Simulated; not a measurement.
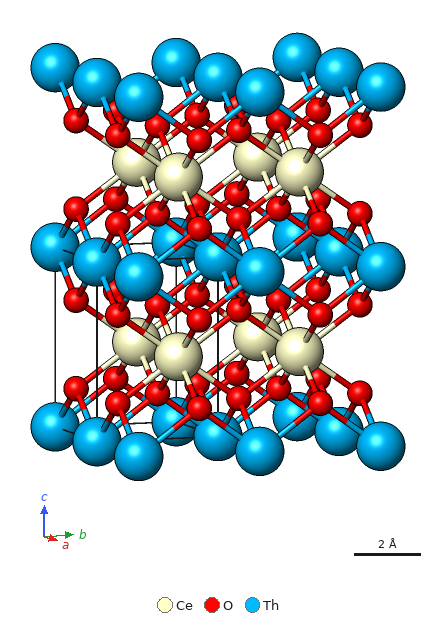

Figure 1. The structure as given in the input (ball-and-stick view of the cell of the calculation, repeated 2 × 2 × 2, seen slightly off an axis). Near neighbours in the crystal (not all of them lie inside the picture): Ce has 8 O at 2.39 Å; O has 2 Ce at 2.39 Å and 2 Th at 2.41 Å; Th has 8 O at 2.41 Å.

# Single-point calculation of CeThO4 (charge +6)

System: CeThO4 (6 atoms in the cell, total charge +6).
Method: DFT, PBE, plane waves, PAW, no spin polarisation.

The structure derives from a Materials Project entry. Some settings of this run were made unusual or wrong on purpose.

### Input
```yaml
crystal:
  lattice:
    - [3.920780699, 0.0, 0.0]
    - [0.0, 3.920780699, 0.0]
    - [0.0, 0.0, 5.5414359275]
  atoms:
    - { symbol: Ce, position: [0.5, 0.5, 0.5] }
    - { symbol: O, position: [0.0, 0.5, 0.7462865823] }
    - { symbol: O, position: [0.5, 0.0, 0.2537134177] }
    - { symbol: O, position: [0.0, 0.5, 0.2537134177] }
    - { symbol: O, position: [0.5, 0.0, 0.7462865823] }
    - { symbol: Th, position: [0.0, 0.0, 0.0] }
basis:
  ecutwfc: 420
  ecutrho_ratio: 4
kpoints:
  mp_grid: { grid: [6, 6, 4] }
hamiltonian:
  xc: pbe
scf:
  occupations: { method: gaussian, width: 0.05 }
  max_iter: 100
output:
  forces: true
  stress: true
total_charge: 6
```

Run on 8 threads of Arm Neoverse N1, 98 GiB of memory available, shared host.

Command:
```bash
dft run input.yaml --threads 8 --pin off --max-ram 12288MiB --backend cpu --events-out ev --progress --plain --runs-dir out
```

### Log
```
band count auto-derived: 31 (N_el = 42.0; filled up to band 21; 27 by the electrons, moments and atoms)
Engine: dft, aarch64-unknown-linux-gnu
Pseudopotentials: kind: paw
Pseudopotential: Ce, paw, valence charge 12, recommended cutoff 420 eV (normal), Ce.paw
Pseudopotential: O, paw, valence charge 6, recommended cutoff 420 eV (normal), O.paw
Pseudopotential: Th, paw, valence charge 12, recommended cutoff 420 eV (normal), Th.paw
Functional definition: PBE
  parameter kappa = 0.804
  parameter beta = 0.06672455060314922
  exchange = pbe_x(kappa = kappa, mu = beta*pi^2/3)
  correlation = pbe_c(beta = beta)
Crystal: 6 atoms, lattice volume = 85.186 Å³
Basis set: ecut = 420 eV, 1675 PW (Γ), exchange–correlation on 54×54×80 points (8 copies of the dense FFT grid, shifted against one another)
Bands: 31, of which v1, the nominal top of the filled ones, is band 21 counted from 1 (20 counted from 0)
Symmetry: 16 space group operations
Space group: P4/mmm (ITA 123), of the structure as read, at distance tolerance 4.4e-5 Å
k-points: 30 of 144
Non-local potential: Ce, projectors of the file, l = 0: 3, l = 1: 2, l = 2: 2, l = 3: 3
Non-local potential: O, projectors of the file, l = 0: 2, l = 1: 2, l = 2: 1
Non-local potential: Th, projectors of the file, l = 0: 3, l = 1: 2, l = 2: 2, l = 3: 3
PAW form: soft (Blöchl's): semilocal exchange-correlation on the pseudo side does not see the compensation charge
PAW one-centre angular grid: Ce, 590 points (default); XC on 64 Gauss nodes
PAW one-centre angular grid: O, 110 points (default); XC on 64 Gauss nodes
PAW one-centre angular grid: Th, 590 points (default); XC on 64 Gauss nodes
Initial density: superposition of atomic densities (neutral atoms scaled as one to the charged cell's electrons: chi_scale 0, normalization atom), corrected by the library's trained network
Initial wavefunctions: pseudopotential atomic-orbital guess
Functional: x = pbe(κ = 0.804, μ = 0.2195149727645171), c = pbe(β = 0.06672455060314922)
SCF iter   1: F=—  HF=-22152.174925 eV  |F-HF|=—  |Δ(HF+E_count)|=         —  Δρ=1.40e-1  dr2=9.77e0  ethr=1.77e-3  ⟨swp⟩=4.4  Hψ=3961  notcnv=0  defer=2
preconditioner: auto → LDOS  [metal: Δε(μ)=0.003 eV  Ē_g=9.295 eV  σ=0.050 eV  W_gap=0.03  n_scr=20 (ndim 8)  ℏωp=24.8 eV  f_vac=0.034  D(μ)=13.00/eV (n_scr^D=220)  β→1.0]
SCF iter   2: F=—  HF=-22148.906016 eV  |F-HF|=—  |Δ(HF+E_count)|=    3.27e0  Δρ=3.45e-2  dr2=5.61e-1  ethr=1.77e-3  ⟨swp⟩=4.1  Hψ=2781  notcnv=0  defer=37
SCF iter   3: F=—  HF=-22149.096044 eV  |F-HF|=—  |Δ(HF+E_count)|=   1.90e-1  Δρ=2.08e-2  dr2=2.62e-1  ethr=1.34e-3  ⟨swp⟩=2.6  Hψ=1555  notcnv=0  defer=37
SCF iter   4: F=—  HF=-22149.061960 eV  |F-HF|=—  |Δ(HF+E_count)|=   3.41e-2  Δρ=1.03e-2  dr2=5.82e-2  ethr=6.24e-4  ⟨swp⟩=2.7  Hψ=1604  notcnv=0  defer=37
SCF iter   5: F=—  HF=-22149.050663 eV  |F-HF|=—  |Δ(HF+E_count)|=   1.13e-2  Δρ=4.82e-3  dr2=1.56e-2  ethr=1.39e-4  ⟨swp⟩=2.1  Hψ=1571  notcnv=0  defer=40
SCF iter   6: F=—  HF=-22149.046913 eV  |F-HF|=—  |Δ(HF+E_count)|=   3.75e-3  Δρ=2.26e-3  dr2=2.40e-3  ethr=3.70e-5  ⟨swp⟩=2.5  Hψ=1518  notcnv=0  defer=40
SCF iter   7: F=—  HF=-22149.046367 eV  |F-HF|=—  |Δ(HF+E_count)|=   5.46e-4  Δρ=6.95e-4  dr2=3.36e-4  ethr=5.71e-6  ⟨swp⟩=2.5  Hψ=1392  notcnv=0  defer=40
SCF iter   8: F=—  HF=-22149.046297 eV  |F-HF|=—  |Δ(HF+E_count)|=   7.00e-5  Δρ=1.47e-4  dr2=3.83e-5  ethr=8.01e-7  ⟨swp⟩=2.2  Hψ=1257  notcnv=0  defer=40
SCF iter   9: F=—  HF=-22149.046219 eV  |F-HF|=—  |Δ(HF+E_count)|=   7.83e-5  Δρ=5.21e-5  dr2=3.86e-6  ethr=9.12e-8  ⟨swp⟩=2.0  Hψ=1412  notcnv=0  defer=40
SCF iter  10: F=—  HF=-22149.046218 eV  |F-HF|=—  |Δ(HF+E_count)|=   8.28e-7  Δρ=1.51e-5  dr2=2.39e-7  ethr=9.19e-9  ⟨swp⟩=2.0  Hψ=1331  notcnv=0  defer=40
SCF iter  11: F=-22149.046218 eV  HF=-22149.046218 eV  |F-HF|=1.78e-9  |Δ(HF+E_count)|=   3.38e-8  Δρ=2.47e-6  dr2=2.01e-9  ethr=2.38e-10  ⟨swp⟩=12.1  Hψ=4217  notcnv=0
SCF 1 converged in 11 iterations: F = -22149.046218 eV  dr2 = 2.01e-9
  greatest PAW one-centre occupation: 0.994 electrons in one spin orbital (limit 2), on the Ce atom at site 0 (counted from 0), in its partial waves of l = 0
```

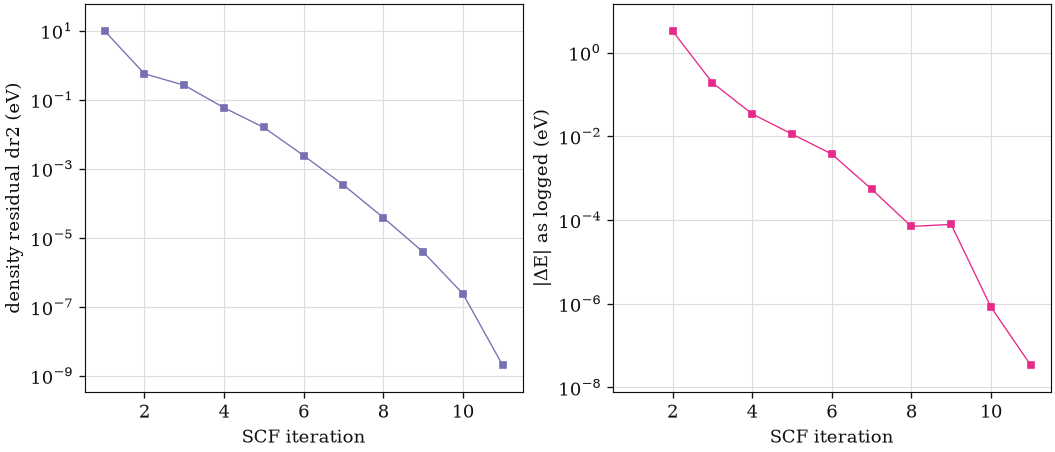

Figure 2. Convergence of the self-consistent field: density residual dr2 and size of the energy change against the SCF iteration. The residual falls at every step.

```
SCF converged after 11 iterations
Free energy (F): -22149.046218 eV
Harris-Foulkes:  -22149.046218 eV  (|F-HF|=1.78e-9)
Internal energy: -22149.034206 eV  (E = F + TS)
E sigma→0 (E₀):  -22149.040212 eV
Entropy (-TS):   -0.012013 eV (-2.002 meV/atom)
Fermi energy:    8.278618 eV
--- Per-component energies (eV) ---
  E_band       = -64.862782
  E_kinetic    = 1200.637003
  E_local      = -1824.032000  (includes V_loc(G=0)·N_el)
  E_nonlocal   = 248.541281
  E_hartree    = 582.606901
  E_xc         = -853.707292
  E_vxc        = -731.106491  (∫ρ·V_xc dr)
  E_paw        = -18127.386561  (= ΣΔE_a)
  E_vpaw       = -124.124784  (= ΣTr[D̂ρ^β])
  E_aug_tail   = 0.008535  (compensation charges beyond the density's cutoff)
  E_ewald      = -3375.702073
  E_smearing   = -0.012013  (= −TS)
  E_closure    = -0.000000  (closes the sum)
  E_deformation_potential = 130.340090  (in the stress; not in F)
  Σ components = -22149.046218   (vs F -22149.046218, Δ=0.00e0)
--- Forces (eV/Å), atoms counted from 1 ---
  atom   1  Ce     0.00000000     0.00000000     0.00000000
  atom   2  O     -0.00000000     0.00000000    -0.32027092
  atom   3  O      0.00000000     0.00000000     0.32027092
  atom   4  O      0.00000000     0.00000000     0.32027092
  atom   5  O     -0.00000000     0.00000000    -0.32027092
  atom   6  Th    -0.00000000    -0.00000000    -0.00000000
  max |Σ_I F_I| component: 1.11e-16 eV/Å
--- Stress (GPa, compression-positive) ---
       69.597354      -0.000000      -0.000000
       -0.000000      69.597354      -0.000000
       -0.000000      -0.000000      69.964744
  P = ⅓ Tr σ = 69.7198 GPa (697.198 kbar)
```

### Outcome

```tsv
quantity	value
outcome	converged
space group (tolerance 0.01 Å)	P4/mmm (123)
electrons treated	42
free energy	−22149.0462 eV
Fermi energy	8.279 eV
pressure	69.72 GPa
largest force (length of the vector)	0.320 eV/Å
wall time	2.9 s (CPU time 16 s)
peak memory	0.53 GiB
```

This input holds a deliberate fault: a charge that the system can't hold (`total_charge`). The cell cannot bind or give up so many electrons; the background charge dominates. The run converged all the same; its numbers are those of the faulty input and shouldn't be used.
